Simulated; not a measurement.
**The vacancy V_Cl in ThCl4 (I4_1/amd) at charge −1**

Aim: the structure, spin and electronic states of V_Cl in ThCl4 (I4_1/amd) with charge −1. The model is a cell of 80 host atoms with 1 Cl taken out.

Main program and level: unnamed code; plane-wave PAW DFT, PBEsol; relaxation and single points of a defect supercell at fixed charge in a uniform background.

### Step 1. The structure

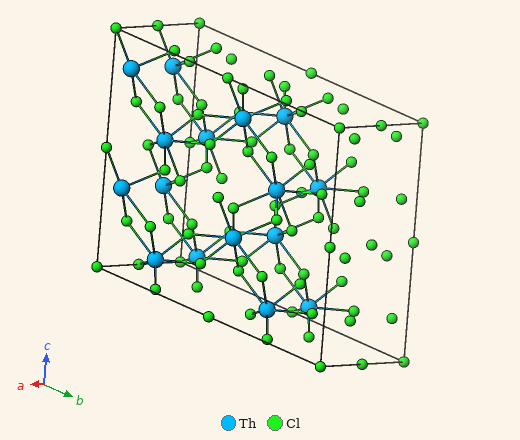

The cell as given, slightly off an axis (thorium blue, chlorine green). Bonds to atoms that aren't drawn are left out. Some periodic images of atoms are drawn too.

The cell holds 79 atoms: 16 Th and 63 Cl. Cell: a = 14.105 Å, b = 14.105 Å, c = 14.105 Å, α = 106.4°, β = 106.4°, γ = 115.8°. It derives from ThCl4 (space group I4_1/amd). Nearest the centre at fractional (0.621, 0.463, 0.657): Th71 at 2.71 Å, Th70 at 2.89 Å, Cl58 at 3.13 Å, Cl75 at 3.16 Å, Cl54 at 3.46 Å, Cl57 at 3.46 Å, Cl10 at 3.61 Å, Cl14 at 3.61 Å. The cell carries charge −1.

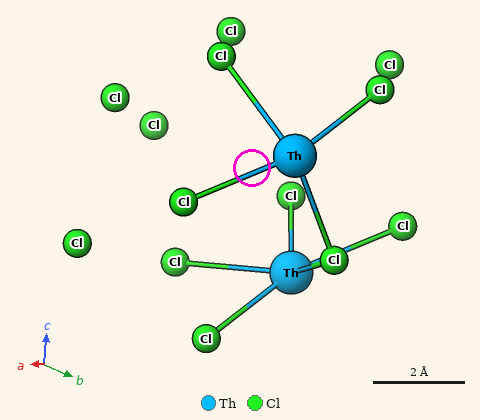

The atoms within 5 Å of the centre. A ring marks the centre wherever it is empty. Bonds to atoms that aren't drawn are left out.

As a file:

```xyz
79
Lattice="-8.4479 8.4479 7.4973 8.4479 -8.4479 7.4973 8.4479 8.4479 -7.4973" Properties=species:S:1:pos:R:3 pbc="T T T"
Th    0.0000    4.2239    1.8743
Th    0.0000    0.0000    0.0000
Cl    4.2239   -1.5671    3.2005
Cl    1.5671    0.0000    5.0748
Cl    2.6568    0.0000    0.5482
Cl    0.0000    1.5671    2.4225
Cl    4.2239    2.6568   -1.3261
Cl    5.7911    0.0000    0.5482
Cl    4.2239    1.5671    3.2005
Cl    2.6568    4.2239    1.3261
Th    4.2239    8.4479   -1.8743
Th    4.2239    4.2239   -3.7487
Cl    8.4479    2.6568   -0.5482
Cl    5.7911    4.2239    1.3261
Cl    6.8807    4.2239   -3.2005
Cl    4.2239    5.7911   -1.3261
Cl    8.4479    6.8807   -5.0748
Cl   10.0150    4.2239   -3.2005
Cl    8.4479    5.7911   -0.5482
Cl    6.8807    8.4479   -2.4225
Th    4.2239    0.0000    5.6230
Th    4.2239   -4.2239    3.7487
Cl    8.4479   -5.7911    6.9491
Cl    5.7911   -4.2239    8.8235
Cl    6.8807   -4.2239    4.2969
Cl    4.2239   -2.6568    6.1712
Cl    8.4479   -1.5671    2.4225
Cl   10.0150   -4.2239    4.2969
Cl    8.4479   -2.6568    6.9491
Cl    6.8807    0.0000    5.0748
Th    8.4479    4.2239    1.8743
Th    8.4479    0.0000    0.0000
Cl   12.6718   -1.5671    3.2005
Cl   10.0150    0.0000    5.0748
Cl   11.1046    0.0000    0.5482
Cl    8.4479    1.5671    2.4225
Cl   12.6718    2.6568   -1.3261
Cl   14.2389    0.0000    0.5482
Cl   12.6718    1.5671    3.2005
Cl   11.1046    4.2239    1.3261
Th   -4.2239    8.4479    5.6230
Th   -4.2239    4.2239    3.7487
Cl    0.0000    2.6568    6.9491
Cl   -2.6568    4.2239    8.8235
Cl   -1.5671    4.2239    4.2969
Cl   -4.2239    5.7911    6.1712
Cl    0.0000    6.8807    2.4225
Cl    1.5671    4.2239    4.2969
Cl    0.0000    5.7911    6.9491
Cl   -1.5671    8.4479    5.0748
Th    0.0000   12.6718    1.8743
Th    0.0000    8.4479    0.0000
Cl    1.5671    8.4479    5.0748
Cl    2.6568    8.4479    0.5482
Cl    0.0000   10.0150    2.4225
Cl    4.2239   11.1046   -1.3261
Cl    5.7911    8.4479    0.5482
Cl    4.2239   10.0150    3.2005
Cl    2.6568   12.6718    1.3261
Th    0.0000    4.2239    9.3717
Th    0.0000    0.0000    7.4973
Cl    4.2239   -1.5671   10.6978
Cl    1.5671    0.0000   12.5721
Cl    2.6568    0.0000    8.0455
Cl    0.0000    1.5671    9.9199
Cl    4.2239    2.6568    6.1712
Cl    5.7911    0.0000    8.0455
Cl    4.2239    1.5671   10.6978
Cl    2.6568    4.2239    8.8235
Th    4.2239    8.4479    5.6230
Th    4.2239    4.2239    3.7487
Cl    8.4479    2.6568    6.9491
Cl    5.7911    4.2239    8.8235
Cl    6.8807    4.2239    4.2969
Cl    4.2239    5.7911    6.1712
Cl    8.4479    6.8807    2.4225
Cl   10.0150    4.2239    4.2969
Cl    8.4479    5.7911    6.9491
Cl    6.8807    8.4479    5.0748
```

Screening for the image-charge correction: ε∞ = (4.05, 4.05, 3.65), ε0 = (11.69, 11.69, 6.61), from a response run on this crystal (DFPT, PBEsol) at that run's own cell.

The cell's shortest repeat is 14.1 Å.

### Step 2. Geometry, PBEsol

Random displacements of about 0.05 Å break the site symmetry at the start, so that the relaxation can reach a distorted minimum if there is one. Forces are taken at the zone centre alone. The cell holds 1 electron more than the neutral one, with a uniform background that keeps it neutral on the whole.

File qm1.relax/input.yaml:

```yaml
crystal:
  lattice:
    - [-4.22392626, 4.22392626, 3.74866518]
    - [4.22392626, -4.22392626, 3.74866518]
    - [4.22392626, 4.22392626, -3.74866518]
  atoms:
    - { symbol: Th, position: [0.75, 0.25, 0.5] }
    - { symbol: Th, position: [0.0, 0.0, 0.0] }
    - { symbol: Cl, position: [0.241373, 0.92688, 0.314493] }
    - { symbol: Cl, position: [0.67688, 0.862387, 0.185507] }
    - { symbol: Cl, position: [0.07312, 0.387613, 0.314493] }
    - { symbol: Cl, position: [0.508627, 0.32312, 0.185507] }
    - { symbol: Cl, position: [0.137613, 0.32312, 0.814493] }
    - { symbol: Cl, position: [0.07312, 0.758627, 0.685507] }
    - { symbol: Cl, position: [0.612387, 0.92688, 0.685507] }
    - { symbol: Cl, position: [0.67688, 0.491373, 0.814493] }
  supercell: [2, 2, 2]
  defects: [{ vacancy: 52 }]
total_charge: -1
basis:
  ecutwfc: 420
  xc_grid: 2
hamiltonian:
  xc: pbesol
  pseudopotentials: { kind: paw, paw: { folder: soft_1 }, xc_functional: pbe }
kpoints:
  mp_grid: { grid: [1, 1, 1] }
scf:
  occupations: { method: fixed }
  max_iter: 80
output:
  forces: true
  charged_corrections:
    epsilon: [4.05, 4.05, 3.65]
    static_epsilon: [11.69, 11.69, 6.61]
    defect_position: [0.620686, 0.46344, 0.657247]
relax:
  f_tol: 0.02
  max_steps: 60
  random_displacement: { amplitude: 0.05, seed: 6107 }
checkpoint:
  write: "../qm1.relax.run"
  compress: false
  write_wavefunctions: true
  write_every: 100000
```

Command:

```bash
dft run input.yaml --threads 4 --pin off --max-ram 17899MiB --backend cpu --events-out ev --progress --plain --runs-dir out
```

Numbers of over 12 decimals in the logs are rounded to 6 here.

The log of the run:

```text
[... repeated set-up lines and file paths are left out, and long positions are rounded to six places ...]
Engine: dft, aarch64-unknown-linux-gnu
Pseudopotentials: kind: paw
Pseudopotential: Th, paw, valence charge 12, recommended cutoff 420 eV (normal), soft_1/Th.paw
Pseudopotential: Cl, paw, valence charge 7, recommended cutoff 420 eV (normal), soft_1/Cl.paw
Functional definition: PBEsol
  exchange = pbesol_x
  correlation = pbesol_c
Crystal: 79 atoms, lattice volume = 2140.224 Å³
Basis set: ecut = 420 eV, 41909 PW (Γ), exchange–correlation on 192×192×192 points (8 copies of the dense FFT grid, shifted against one another)
Bands: 396, of which v1, the nominal top of the filled ones, is band 317 counted from 1 (316 counted from 0)
Symmetry: 1 space group operations
k-points: 1
Non-local potential: Th, projectors of the file, l = 0: 3, l = 1: 2, l = 2: 2, l = 3: 3
Non-local potential: Cl, projectors of the file, l = 0: 2, l = 1: 2, l = 2: 1
PAW form: soft (Blöchl's): semilocal exchange-correlation on the pseudo side does not see the compensation charge
PAW frozen core: Th, regenerated for the run's functional, and the local potential with it (the file was generated under x = pbe(κ = 0.804, μ = 0.219515), c = pbe(β = 0.066725))
PAW frozen core: Cl, regenerated for the run's functional, and the local potential with it (the file was generated under x = pbe(κ = 0.804, μ = 0.219515), c = pbe(β = 0.066725))
PAW one-centre angular grid: Th, 590 points (default); XC on 64 Gauss nodes
PAW one-centre angular grid: Cl, 110 points (default); XC on 64 Gauss nodes
Initial density: superposition of atomic densities (chi_scale 0.1, normalization cell, long waves kept (reshape's long-wave potential 0.12 eV rms))
Initial wavefunctions: pseudopotential atomic-orbital guess
Functional: x = pbesol(κ = 0.804, μ = 0.123457), c = pbesol(β = 0.046)
SCF iter   1: F=—  HF=-276034.234940 eV  |F-HF|=—  |Δ(HF+E_count)|=         —  Δρ=7.91e-2  dr2=4.32e2  ethr=3.10e-3  ⟨swp⟩=3.0  Hψ=1256  notcnv=0  defer=77
preconditioner: auto → Resta (q_TF=auto, 2.228 Å⁻¹)  ε∞=6.9  [insulator: Δε(μ)=0.018 eV  Ē_g=8.099 eV  n_scr=364 (ndim 8)  ℏωp=19.6 eV  f_vac=0.018  ε∞_Penn≈6.9]
SCF iter   2: F=—  HF=-275984.863849 eV  |F-HF|=—  |Δ(HF+E_count)|=    4.94e1  Δρ=2.72e-2  dr2=2.39e1  ethr=3.10e-3  ⟨swp⟩=10.0  Hψ=1740  notcnv=0  defer=50
SCF iter   3: F=—  HF=-275979.465621 eV  |F-HF|=—  |Δ(HF+E_count)|=    5.40e0  Δρ=1.43e-2  dr2=6.51e0  ethr=3.10e-3  ⟨swp⟩=3.0  Hψ=802  notcnv=0  defer=77
SCF iter   4: F=—  HF=-275978.401311 eV  |F-HF|=—  |Δ(HF+E_count)|=    1.06e0  Δρ=1.76e-2  dr2=1.99e1  ethr=1.03e-3  ⟨swp⟩=7.0  Hψ=900  notcnv=0  defer=62  recentre
SCF iter   5: F=—  HF=-275978.294689 eV  |F-HF|=—  |Δ(HF+E_count)|=   1.07e-1  Δρ=8.74e-3  dr2=4.69e0  ethr=1.03e-3  ⟨swp⟩=3.0  Hψ=798  notcnv=0  defer=72
SCF iter   6: F=—  HF=-275978.213218 eV  |F-HF|=—  |Δ(HF+E_count)|=   8.15e-2  Δρ=1.25e-2  dr2=1.21e1  ethr=7.40e-4  ⟨swp⟩=3.0  Hψ=490  notcnv=0  defer=68  recentre
SCF iter   7: F=—  HF=-275977.978746 eV  |F-HF|=—  |Δ(HF+E_count)|=   2.34e-1  Δρ=3.74e-3  dr2=8.62e-1  ethr=7.40e-4  ⟨swp⟩=4.0  Hψ=884  notcnv=0  defer=76
SCF iter   8: F=—  HF=-275977.937173 eV  |F-HF|=—  |Δ(HF+E_count)|=   4.16e-2  Δρ=2.77e-3  dr2=4.97e-1  ethr=1.36e-4  ⟨swp⟩=5.0  Hψ=510  notcnv=0  defer=66
SCF iter   9: F=—  HF=-275977.921267 eV  |F-HF|=—  |Δ(HF+E_count)|=   1.59e-2  Δρ=2.15e-3  dr2=3.25e-1  ethr=7.84e-5  ⟨swp⟩=5.0  Hψ=573  notcnv=0  defer=64
SCF iter  10: F=—  HF=-275977.909038 eV  |F-HF|=—  |Δ(HF+E_count)|=   1.22e-2  Δρ=1.66e-3  dr2=1.87e-1  ethr=5.13e-5  ⟨swp⟩=5.0  Hψ=469  notcnv=0  defer=77
SCF iter  11: F=—  HF=-275977.896092 eV  |F-HF|=—  |Δ(HF+E_count)|=   1.29e-2  Δρ=8.89e-4  dr2=3.53e-2  ethr=2.95e-5  ⟨swp⟩=5.0  Hψ=368  notcnv=0  defer=77
SCF iter  12: F=—  HF=-275977.912755 eV  |F-HF|=—  |Δ(HF+E_count)|=   1.67e-2  Δρ=1.06e-2  dr2=9.22e0  ethr=5.57e-6  ⟨swp⟩=9.0  Hψ=701  notcnv=0  defer=77  recentre
SCF iter  13: F=—  HF=-275977.895404 eV  |F-HF|=—  |Δ(HF+E_count)|=   1.74e-2  Δρ=9.05e-4  dr2=6.32e-2  ethr=5.57e-6  ⟨swp⟩=7.0  Hψ=825  notcnv=0  defer=77
SCF iter  14: F=—  HF=-275977.892209 eV  |F-HF|=—  |Δ(HF+E_count)|=   3.20e-3  Δρ=4.76e-4  dr2=1.70e-2  ethr=5.57e-6  ⟨swp⟩=7.0  Hψ=374  notcnv=0  defer=77
SCF iter  15: F=—  HF=-275977.891792 eV  |F-HF|=—  |Δ(HF+E_count)|=   4.16e-4  Δρ=3.11e-4  dr2=7.13e-3  ethr=2.68e-6  ⟨swp⟩=4.0  Hψ=366  notcnv=0  defer=77
SCF iter  16: F=—  HF=-275977.891325 eV  |F-HF|=—  |Δ(HF+E_count)|=   4.67e-4  Δρ=2.43e-4  dr2=3.46e-3  ethr=1.12e-6  ⟨swp⟩=2.0  Hψ=399  notcnv=0  defer=77
SCF iter  17: F=—  HF=-275977.891414 eV  |F-HF|=—  |Δ(HF+E_count)|=   8.84e-5  Δρ=2.87e-4  dr2=7.77e-3  ethr=5.45e-7  ⟨swp⟩=2.0  Hψ=359  notcnv=0  defer=77
SCF iter  18: F=—  HF=-275977.891290 eV  |F-HF|=—  |Δ(HF+E_count)|=   1.24e-4  Δρ=2.35e-4  dr2=4.45e-3  ethr=5.45e-7  ⟨swp⟩=2.0  Hψ=357  notcnv=0  defer=77
SCF iter  19: F=—  HF=-275977.891206 eV  |F-HF|=—  |Δ(HF+E_count)|=   8.40e-5  Δρ=2.18e-4  dr2=4.05e-3  ethr=5.45e-7  ⟨swp⟩=1.0  Hψ=356  notcnv=0  defer=77
SCF iter  20: F=—  HF=-275977.890900 eV  |F-HF|=—  |Δ(HF+E_count)|=   3.06e-4  Δρ=1.31e-4  dr2=6.97e-4  ethr=5.45e-7  ⟨swp⟩=4.0  Hψ=363  notcnv=0  defer=77
SCF iter  21: F=—  HF=-275977.890877 eV  |F-HF|=—  |Δ(HF+E_count)|=   2.24e-5  Δρ=1.37e-4  dr2=1.48e-3  ethr=1.10e-7  ⟨swp⟩=4.0  Hψ=677  notcnv=0  defer=77
SCF iter  22: F=—  HF=-275977.890840 eV  |F-HF|=—  |Δ(HF+E_count)|=   3.73e-5  Δρ=9.14e-5  dr2=8.20e-4  ethr=1.10e-7  ⟨swp⟩=2.0  Hψ=397  notcnv=0  defer=77
SCF iter  23: F=—  HF=-275977.890817 eV  |F-HF|=—  |Δ(HF+E_count)|=   2.27e-5  Δρ=2.95e-5  dr2=6.99e-5  ethr=1.10e-7  ⟨swp⟩=2.0  Hψ=357  notcnv=0  defer=77
SCF iter  24: F=-275977.890809 eV  HF=-275977.890814 eV  |F-HF|=5.20e-6  |Δ(HF+E_count)|=   3.18e-6  Δρ=1.26e-5  dr2=7.13e-6  ethr=1.58e-9  ⟨swp⟩=8.0  Hψ=1271  notcnv=0
SCF 1 converged in 24 iterations: F = -275977.890809 eV  dr2 = 7.13e-6
  greatest PAW one-centre occupation: 0.980 electrons in one spin orbital (limit 2), on the Th atom at site 11 (counted from 0), in its partial waves of l = 0
relax step   1: F+E_penalty+E_count = -275977.89080905 eV  Δ(F+E_penalty+E_count) = +0.000e0 eV  max|allowed force component| = 8.671e-1 eV/Å  Δτ_max = 0.0000 Å  (24 SCF iters, dr2 threshold 1.00e-5 eV, accepted)
[... the SCF cycles and remarks between the steps are left out from here to the last step ...]
relax step   2: F+E_penalty+E_count = -275978.31058959 eV  Δ(F+E_penalty+E_count) = -4.198e-1 eV  max|allowed force component| = 6.359e-1 eV/Å  Δτ_max = 0.1974 Å  (15 SCF iters, dr2 threshold 4.70e-5 eV, accepted)
[...]
iter 1 solved again at ethr=9.90e-4 eV; its pass at ethr=3.10e-3 eV (dr2=6.27e0 eV) is discarded
SCF iter   1: F=—  HF=-275978.620845 eV  |F-HF|=—  |Δ(HF+E_count)|=         —  Δρ=8.79e-3  dr2=6.26e0  ethr=9.90e-4  ⟨swp⟩=1.0  Hψ=964  notcnv=0  defer=38
SCF iter   2: F=—  HF=-275979.561180 eV  |F-HF|=—  |Δ(HF+E_count)|=   9.40e-1  Δρ=9.40e-3  dr2=6.86e0  ethr=9.87e-4  ⟨swp⟩=5.0  Hψ=1184  notcnv=0  defer=78
SCF iter   3: F=—  HF=-275978.871109 eV  |F-HF|=—  |Δ(HF+E_count)|=   6.90e-1  Δρ=4.37e-3  dr2=1.25e0  ethr=9.87e-4  ⟨swp⟩=4.0  Hψ=540  notcnv=0  defer=77
SCF iter   4: F=—  HF=-275978.772076 eV  |F-HF|=—  |Δ(HF+E_count)|=   9.90e-2  Δρ=3.24e-3  dr2=9.48e-1  ethr=1.97e-4  ⟨swp⟩=6.0  Hψ=502  notcnv=0  defer=75
SCF iter   5: F=—  HF=-275978.687532 eV  |F-HF|=—  |Δ(HF+E_count)|=   8.45e-2  Δρ=2.27e-3  dr2=3.78e-1  ethr=1.50e-4  ⟨swp⟩=5.0  Hψ=377  notcnv=0  defer=75
SCF iter   6: F=—  HF=-275978.649537 eV  |F-HF|=—  |Δ(HF+E_count)|=   3.80e-2  Δρ=1.67e-3  dr2=2.07e-1  ethr=5.96e-5  ⟨swp⟩=6.0  Hψ=382  notcnv=0  defer=76
SCF iter   7: F=—  HF=-275978.632006 eV  |F-HF|=—  |Δ(HF+E_count)|=   1.75e-2  Δρ=1.29e-3  dr2=1.22e-1  ethr=3.26e-5  ⟨swp⟩=5.0  Hψ=481  notcnv=0  defer=76
SCF iter   8: F=—  HF=-275978.623778 eV  |F-HF|=—  |Δ(HF+E_count)|=   8.23e-3  Δρ=1.05e-3  dr2=8.47e-2  ethr=1.93e-5  ⟨swp⟩=5.0  Hψ=369  notcnv=0  defer=77
SCF iter   9: F=—  HF=-275978.618362 eV  |F-HF|=—  |Δ(HF+E_count)|=   5.42e-3  Δρ=8.57e-4  dr2=5.65e-2  ethr=1.34e-5  ⟨swp⟩=5.0  Hψ=368  notcnv=0  defer=78
SCF iter  10: F=—  HF=-275978.611130 eV  |F-HF|=—  |Δ(HF+E_count)|=   7.23e-3  Δρ=5.08e-4  dr2=1.34e-2  ethr=8.92e-6  ⟨swp⟩=8.0  Hψ=382  notcnv=0  defer=77
SCF iter  11: F=—  HF=-275978.609211 eV  |F-HF|=—  |Δ(HF+E_count)|=   1.92e-3  Δρ=5.59e-4  dr2=1.51e-2  ethr=2.11e-6  ⟨swp⟩=9.0  Hψ=822  notcnv=0  defer=77
SCF iter  12: F=—  HF=-275978.610821 eV  |F-HF|=—  |Δ(HF+E_count)|=   1.61e-3  Δρ=6.88e-4  dr2=3.17e-2  ethr=2.11e-6  ⟨swp⟩=5.0  Hψ=686  notcnv=0  defer=79
SCF iter  13: F=—  HF=-275978.609270 eV  |F-HF|=—  |Δ(HF+E_count)|=   1.55e-3  Δρ=4.04e-4  dr2=1.06e-2  ethr=2.11e-6  ⟨swp⟩=5.0  Hψ=365  notcnv=0  defer=77
SCF iter  14: F=—  HF=-275978.608767 eV  |F-HF|=—  |Δ(HF+E_count)|=   5.04e-4  Δρ=2.27e-4  dr2=3.27e-3  ethr=1.67e-6  ⟨swp⟩=2.0  Hψ=361  notcnv=0  defer=77
SCF iter  15: F=—  HF=-275978.608568 eV  |F-HF|=—  |Δ(HF+E_count)|=   1.99e-4  Δρ=8.37e-5  dr2=5.11e-4  ethr=5.16e-7  ⟨swp⟩=4.0  Hψ=363  notcnv=0  defer=77
SCF iter  16: F=—  HF=-275978.608576 eV  |F-HF|=—  |Δ(HF+E_count)|=   8.02e-6  Δρ=7.34e-5  dr2=3.05e-4  ethr=8.06e-8  ⟨swp⟩=5.0  Hψ=362  notcnv=0  defer=77
SCF iter  17: F=—  HF=-275978.608561 eV  |F-HF|=—  |Δ(HF+E_count)|=   1.50e-5  Δρ=3.25e-5  dr2=4.38e-5  ethr=4.82e-8  ⟨swp⟩=2.0  Hψ=359  notcnv=0  defer=77
SCF iter  18: F=—  HF=-275978.608307 eV  |F-HF|=—  |Δ(HF+E_count)|=   2.54e-4  Δρ=2.11e-5  dr2=2.87e-5  ethr=6.90e-9  ⟨swp⟩=4.0  Hψ=757  notcnv=0  defer=75
SCF iter  19: F=—  HF=-275978.608306 eV  |F-HF|=—  |Δ(HF+E_count)|=   4.74e-7  Δρ=1.35e-5  dr2=9.42e-6  ethr=4.52e-9  ⟨swp⟩=2.0  Hψ=359  notcnv=0  defer=75
SCF iter  20: F=—  HF=-275978.608306 eV  |F-HF|=—  |Δ(HF+E_count)|=   1.80e-7  Δρ=8.67e-6  dr2=4.88e-6  ethr=1.49e-9  ⟨swp⟩=4.0  Hψ=361  notcnv=0  defer=75
SCF iter  21: F=—  HF=-275978.608306 eV  |F-HF|=—  |Δ(HF+E_count)|=   3.86e-8  Δρ=9.94e-6  dr2=5.10e-6  ethr=7.69e-10  ⟨swp⟩=2.0  Hψ=359  notcnv=0  defer=75
SCF iter  22: F=-275978.608306 eV  HF=-275978.608306 eV  |F-HF|=9.55e-9  |Δ(HF+E_count)|=   1.85e-7  Δρ=1.24e-6  dr2=5.76e-8  ethr=1.58e-11  ⟨swp⟩=12.0  Hψ=1402  notcnv=0
SCF 8 converged in 22 iterations: F = -275978.608306 eV  dr2 = 5.76e-8
relax step   8: F+E_penalty+E_count = -275978.60830581 eV  Δ(F+E_penalty+E_count) = -3.402e-4 eV  max|allowed force component| = 8.469e-3 eV/Å  Δτ_max = 0.0149 Å  (22 SCF iters, accepted)
NSCF: frozen V_eff on 1 k-points
the band table was solved once a step of the walk had ended and its energy, with any forces and stress, was formed, with the checks that follow a solve (1923 applications of the Hamiltonian). They found nothing against the state; [...]
SCF converged after 22 iterations
Free energy (F): -275978.608306 eV
Harris-Foulkes:  -275978.608306 eV  (|F-HF|=9.55e-9)
Internal energy: -275978.608306 eV  (E = F + TS)
E sigma→0 (E₀):  -275978.608306 eV
Fermi energy:    7.914789 eV
--- Per-component energies (eV) ---
  E_band       = -2499.576138
  E_kinetic    = 13184.527231
  E_local      = -24800.872190  (includes V_loc(G=0)·N_el)
  E_nonlocal   = 4428.859605
  E_hartree    = 7925.612370
  E_xc         = -16199.192685
  E_vxc        = -10171.183627  (∫ρ·V_xc dr)
  E_paw        = -227201.104041  (= ΣΔE_a)
  E_vpaw       = -992.140644  (= ΣTr[D̂ρ^β])
  E_aug_tail   = 0.006943  (compensation charges beyond the density's cutoff)
  E_ewald      = -33323.580476
  E_core_change = 7.134937  (= ΣΔE_core)
  E_smearing   = -0.000000  (= −TS)
  E_closure    = 0.000000  (closes the sum)
  E_deformation_potential = -12.131679  (in the stress; not in F)
  Σ components = -275978.608306   (vs F -275978.608306, Δ=0.00e0)
--- Forces (eV/Å), atoms counted from 1 ---
  atom   1  Th    -0.00073306     0.00029476     0.00062434
  atom   2  Th     0.00364993     0.00050061    -0.00137924
  [... 7 atoms left out ...]
  atom  10  Cl    -0.00010407    -0.00209478    -0.00068177
  [... 3 atoms left out ...]
  atom  14  Cl    -0.00031602    -0.00167885    -0.00062630
  [... 38 atoms left out ...]
  atom  53  Cl    -0.00043540     0.00064819    -0.00060634
  atom  54  Cl    -0.00189099     0.00082261     0.00067044
  [... 2 atoms left out ...]
  atom  57  Cl     0.00046173     0.00086005    -0.00030741
  atom  58  Cl     0.00064548    -0.00007767    -0.00155238
  [... 11 atoms left out ...]
  atom  70  Th    -0.00051235    -0.00148548     0.00846919
  atom  71  Th    -0.00155299    -0.00395066    -0.00490303
  [... 3 atoms left out ...]
  atom  75  Cl     0.00000334     0.00258097    -0.00026826
  [... 3 atoms left out ...]
  atom  79  Cl     0.00094601     0.00105727     0.00044337
  max |Σ_I F_I| component: 2.14e-5 eV/Å
--- Charged-cell corrections in eV (Makov–Payne, q = -1.000 e, ε = [11.690, 11.690, 6.610]) ---
  F (periodic)     = -275978.608306  (uncorrected; the corrections below are reported, never added to it)
  E_corr1          = +0.166913  (monopole, q²α_M/2ε̄L, of the cell on which ε is isotropic)
  F Makov-Payne    = -275978.441393  (F + E_corr1; no measured alignment; for a localised charge, not one spread in a band: unchecked)
  no potential alignment in this run, which stands beside a crystal: run the host's input off dft write-host-input, and read the two finished runs by dft place-levels (neither reads a slab, a wire or a sheet, whose cell leaves a vacuum)
--- Band table (eV) ---
  k-point 0: bands = ["-33.9216", "-33.8833", "-33.8811", "-33.8416", [... 388 left out ...] "8.4345", "8.4421", "8.4445", "8.4458"]
--- Relaxed structure (8 steps of the walk, 8 accepted, 0 SCFs on fresh bases) ---
  F+E_penalty+E_count = -275978.60830581 eV   max|allowed force component| = 8.469e-3 eV/Å
  atoms:
    - { symbol: Th, position: [0.375567, 0.125328, 0.249728] }
    - { symbol: Th, position: [-4.83616100764527e-5, -5.1470509627396456e-5, -0.000691] }
    [... 7 atoms left out ...]
    - { symbol: Cl, position: [0.350462, 0.244530, 0.419989] }
    [... 3 atoms left out ...]
    - { symbol: Cl, position: [0.351690, 0.430280, 0.606594] }
    [... 38 atoms left out ...]
    - { symbol: Cl, position: [0.839299, 0.433443, 0.592650] }
    - { symbol: Cl, position: [0.531933, 0.197815, 0.648360] }
    [... 2 atoms left out ...]
    - { symbol: Cl, position: [0.532123, 0.383217, 0.833975] }
    - { symbol: Cl, position: [0.804242, 0.467141, 0.836342] }
    [... 11 atoms left out ...]
    - { symbol: Th, position: [0.889294, 0.632528, 0.756389] }
    - { symbol: Th, position: [0.494043, 0.494791, 0.498881] }
    [... 3 atoms left out ...]
    - { symbol: Cl, position: [0.741443, 0.644756, 0.596971] }
    [... 3 atoms left out ...]
    - { symbol: Cl, position: [0.839404, 0.746149, 0.905635] }
```

It took 3.7 min on 4 threads of Arm Neoverse V2, shared host; peak memory 2.7 GiB; 14 min of CPU time.

(Part 1 of 2 ends here.)

[Logs are printed without paths, hosts, clocks, repeated set-up lines and the standing remarks that a program may print on its own settings, such as how far it seeks lower states.]

[Hosts, paths, dates, database ids (printed as entryN), source tags and the programs' standing remarks are cut or masked in the printed files.]

[A defect's name tells the site on which it was built; relaxed atoms can leave that site.]

[For some hosts the program warned that the k-mesh of the response run may be too coarse for force constants and the static dielectric constant; such warnings are not shown here.]
